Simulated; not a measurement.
# Bands by layer and vacuum level of the (210) face of CsCl-type SnSb (slab Sn6Sb5), part 4 of 4

How far below the vacuum do the levels of the (210) face of CsCl-type SnSb (slab Sn6Sb5) lie, and where along the normal do they sit?

DFT, PBEsol, plane-wave PAW, default files, scalar-relativistic (the session's first sound run).

So far, work function, upper face (eV): step 3 (relaxation, PBEsol) 4.01; step 4 (bands by layer, PBEsol) 3.99; step 5 (with spin–orbit coupling, PBEsol spin-orbit) 3.99.

**6. Before relaxation (continued)**

The DOS has structure finer than the step of the table below, so its rows give means over 2.5 eV, whole bins alone (the curve runs from -30.0 to 3.52 eV). Peaks (eV: height): total -29.07: 155, -21.48: 167; Sb 5p -2.67: 2.91, -1.48: 3.33, 0.12: 3.29, 0.72: 2.90; Sn 5p 0.12: 3.27, 0.93: 3.37, 2.42: 4.20, 3.33: 4.56; Sn 5s -7.97: 1.81, -7.08: 2.66, -6.38: 2.48, -4.38: 0.934; Sb 5s -10.78: 1.63, -10.28: 1.55, -9.78: 1.78, -9.38: 1.60.

The DOS by E, zero at the Fermi level; means over each step; values in states/eV/cell:

| E (eV) | total | Sb 5p | Sn 5p | Sn 5s | Sb 5s | Sn 4d | Sb 4d |
| --- | --- | --- | --- | --- | --- | --- | --- |
| -27.5 | 0.0815 | 8.9e-6 | 4.6e-5 | 1.1e-5 | 0 | 0 | 0.0815 |
| -25.0 | 0 | 0 | 0 | 0 | 0 | 0 | 0 |
| -22.5 | 23.0 | 0.0316 | 0.00863 | 0.00150 | 0.0119 | 23.0 | 0.00337 |
| -20.0 | 0.957 | 7.4e-4 | 3.0e-4 | 5.2e-5 | 2.0e-4 | 0.955 | 0 |
| -17.5 | 0 | 0 | 0 | 0 | 0 | 0 | 0 |
| -15.0 | 0.00120 | 4.7e-5 | 1.0e-4 | 4.7e-4 | 5.8e-4 | 0 | 0 |
| -12.5 | 1.48 | 0.161 | 0.351 | 0.339 | 0.624 | 0.00190 | 3.6e-4 |
| -10.0 | 2.63 | 0.366 | 0.529 | 0.386 | 1.33 | 0.0100 | 0.00116 |
| -7.5 | 3.80 | 0.824 | 0.395 | 1.78 | 0.767 | 0.00808 | 0.00386 |
| -5.0 | 3.40 | 1.29 | 1.02 | 0.747 | 0.301 | 0.00642 | 0.00266 |
| -2.5 | 5.23 | 2.33 | 1.84 | 0.624 | 0.311 | 0.0114 | 0.00425 |
| 0.0 | 6.07 | 2.51 | 2.66 | 0.454 | 0.218 | 0.0103 | 0.00525 |

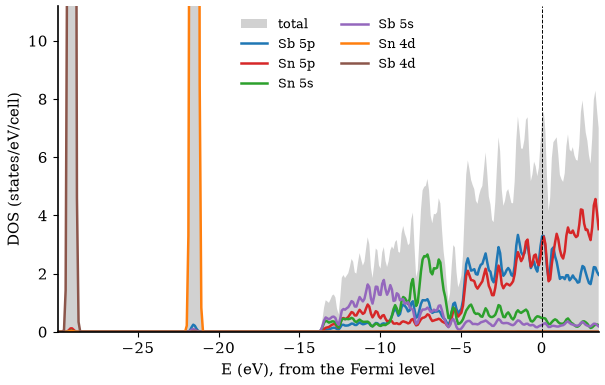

DOS against E. The peaks of deep states run off the scale.

Simulated valence spectra by photon energy, shown to 13 eV, since a deeper line would dwarf them at some energies; the 100 % can be that line's tail at the edge; this run's widths, added to any smearing of the DOS itself: Gaussian 0.15 eV, Lorentzian 0.2 eV plus 0.05 an eV of depth. Intensity against binding energy, zero at the Fermi level; values in % of the maximum within 13 eV:

| binding energy (eV) | 21.2 eV | 60 eV | 1486.7 eV | 8047.8 eV |
| --- | --- | --- | --- | --- |
| 0 | 51.0 | 33.6 | 51.7 | 43.8 |
| 2 | 73.7 | 45.9 | 79.7 | 72.6 |
| 4 | 68.4 | 50.5 | 79.6 | 72.8 |
| 6 | 20.1 | 49.8 | 61.3 | 67.7 |
| 8 | 22.9 | 61.9 | 71.9 | 78.5 |
| 10 | 14.4 | 72.3 | 64.0 | 65.4 |
| 12 | - | 88.3 | 55.6 | 47.6 |

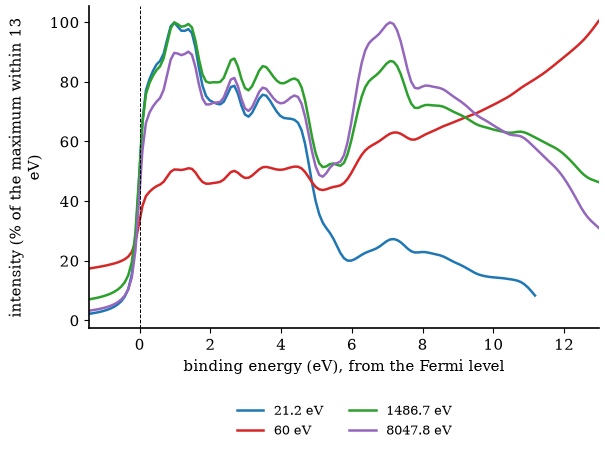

Intensity against binding energy.

Maxima picked by a test of local sharpness, so broad peaks and shoulders can be missing; peaks within 0.45 eV of a curve's cut are left out. Valence peaks, by row:

| photon energy (eV) | binding energy (eV) | height (% of the maximum within 13 eV) | main shell | its share (%) |
| --- | --- | --- | --- | --- |
| 21.2 | 7.15 | 27.3 | Sb 5p | 71.98 |
| 21.2 | 3.5 | 75.81 | Sb 5p | 65.74 |
| 21.2 | 2.65 | 78.97 | Sb 5p | 65.64 |
| 21.2 | 1.4 | 97.73 | Sb 5p | 62.94 |
| 21.2 | 0.95 | 100 | Sb 5p | 59.44 |
| 60 | 29.1 | 9111 | Sb 4d | 99.01 |
| 60 | 21.5 | 12219 | Sn 4d | 99.09 |
| 60 | 7.25 | 63.05 | Sn 4d | 45.52 |
| 60 | 4.4 | 51.61 | Sn 4d | 41.76 |
| 60 | 3.55 | 51.5 | Sn 4d | 40.59 |
| 60 | 2.65 | 50.19 | Sn 4d | 38.2 |
| 60 | 1.4 | 51.08 | Sn 4d | 34.22 |
| 1487 | 29.1 | 2591 | Sb 4d | 99.02 |
| 1487 | 21.5 | 3390 | Sn 4d | 99.03 |
| 1487 | 10.75 | 63.31 | Sb 5s | 41.81 |
| 1487 | 8.15 | 72.27 | Sn 5s | 32.51 |
| 1487 | 7.1 | 87.06 | Sn 5s | 44.73 |
| 1487 | 5.45 | 52.68 | Sn 5s | 28.36 |
| 1487 | 4.35 | 81.13 | Sb 5p | 37.91 |
| 1487 | 3.5 | 85.4 | Sb 5p | 41.19 |
| 1487 | 2.65 | 88.12 | Sb 5p | 41.39 |
| 1487 | 1.4 | 99.48 | Sb 5p | 43.45 |
| 1487 | 1 | 100 | Sb 5p | 41.94 |
| 8048 | 29.1 | 478.8 | Sb 4d | 98.98 |
| 8048 | 21.5 | 596.1 | Sn 4d | 98.75 |
| 8048 | 8.1 | 78.79 | Sn 5s | 44.89 |
| 8048 | 7.1 | 100 | Sn 5s | 57.12 |
| 8048 | 4.4 | 75.46 | Sb 5p | 33.95 |
| 8048 | 3.5 | 78.18 | Sb 5p | 37.68 |
| 8048 | 2.65 | 81.62 | Sb 5p | 37.38 |
| 8048 | 1.4 | 90.2 | Sb 5p | 40.08 |
| 8048 | 1 | 89.88 | Sb 5p | 39.06 |

The planar mean, electrostatic potential oscillates, so the rows of the table below give means over windows of 1.59 Å about each position, cut where the curve ends. Its maxima inside the range that stand out by 2 % of the span (Å: eV): 8.1: -4.22, 9.7: -4.30, 11.1: -4.30, 12.7: -4.22. Its minima: 7.4: -6.14, 8.8: -6.51, 10.4: -6.52, 12.0: -6.51, 13.5: -6.14.

From the Fermi level. Table of planar mean, electrostatic potential by z; means over each step:

```csv
z (Å),"planar mean, electrostatic potential (eV)"
0.80,4.15
2.39,4.15
3.98,4.09
5.57,1.86
7.16,-4.33
8.75,-5.32
10.34,-5.34
11.93,-5.33
13.52,-4.66
15.11,1.38
16.70,4.05
18.29,4.15
19.88,4.15
```

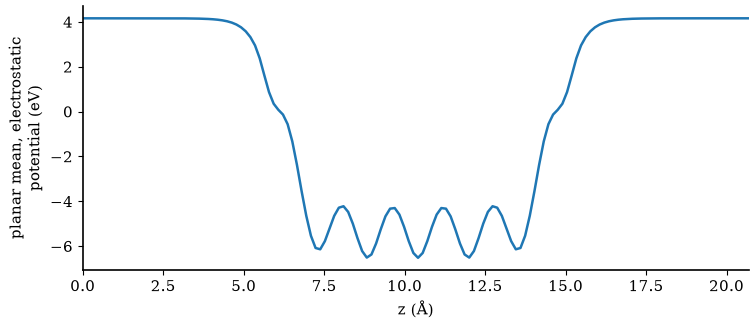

Planar mean, electrostatic potential, plotted against z.

Spectra as before, but with a recipe of its own (widths, and in some runs the light), which changes peak heights and what is resolved: Gaussian 0.15 eV, Lorentzian 0.2 eV plus 0.05 times the binding energy, unpolarised light, analyser at 54.7°, emission 30° from the normal, Fermi edge at 77 K; some photon energies differ too.

The two runs compared:

```
                               quantity  this run  base run  difference
         work function, upper face (eV)    4.1549    3.9921       0.163
         work function, lower face (eV)    4.1549    3.9921       0.163
DOS at the Fermi level (states/eV/cell)    7.0912     6.708       0.383
```

One result that differs is the work function, upper face, 4.15 eV against 3.99 eV.

**7. Summary of results**

* work function: 3.99 eV

The Fermi level of the (210) face of CsCl-type SnSb (slab Sn6Sb5) lies 3.99 eV below the vacuum. No level with weight over 0.3 between −3.0 and 3.0 eV at the labelled points has over 36 % of its weight in the top region and under 6 % in the middle, the test used here for a surface state; levels near these limits can still be surface states of a thicker slab. At 21.2 eV the valence spectrum has its highest listed peaks within 10.8 eV at 0.8 eV (Sb 5p), 1.9 eV (Sb 5p) and 2.9 eV (Sb 5p). At 1486.7 eV the valence spectrum has its highest listed peaks within 13 eV at 0.8 eV (mixed, Sb 5p leading), 1.9 eV (mixed, Sb 5p leading), 2.9 eV (mixed, Sb 5p leading), 6.8 eV (Sn 5s) and 9.8 eV (Sb 5s), and the deeper Sn 4d line at 21.6 eV is higher still (without the spin–orbit splitting that a measurement shows). The shell named is the one with most of the intensity, cross sections included, not always the one with most states there. With spin-orbit coupling on, the work function stays within 0.02 eV. With the starting positions, the work function moves from 3.99 to 4.15 eV. Semilocal functionals put filled localised shells such as Sn 4d too near the top of the filled states. Small or evenly spaced maxima in the DOS and spectra can be ripples of the k-mesh or the slab's few quantum-well levels. The slab's own atoms span 9.2 Å, so bulk bands appear as a few quantum-well levels, and states of the two faces can mix.

Wall times in the study that this comes from, which may hold more runs than are used here (cutoff 420 eV), all on 4 threads of Arm Neoverse V1, shared host:

| run | level | formula | atoms | k-mesh | runs | wall time |
| --- | --- | --- | --- | --- | --- | --- |
| SCF | PBEsol | SnSb | 2 | 6×6×6 | 1 | 0.49 s |
| relaxation of atoms | PBEsol | Sn6Sb5 | 11 | 8×4×1 | 1 | 1.9 min |
| SCF, states at listed k-points and DOS | PBEsol | Sn6Sb5 | 11 | 10×6×1 | 2 | 64 to 69 s each |
| SCF and bands | PBEsol, spin-orbit | Sn6Sb5 | 11 | 10×6×1 | 1 | 36 min |

[Logs are printed without paths, hosts, clocks, repeated set-up lines and the standing remarks that a program may print on its own settings, such as how far it seeks lower states.]

[Hosts, paths, dates, database ids (printed as entryN), source tags and the programs' standing remarks are cut or masked in the printed files.]

[Maps of the electrostatic potential energy from the program leave out the sawtooth potential of an applied field or a dipole correction, so their vacuum need not be flat; work functions include it.]
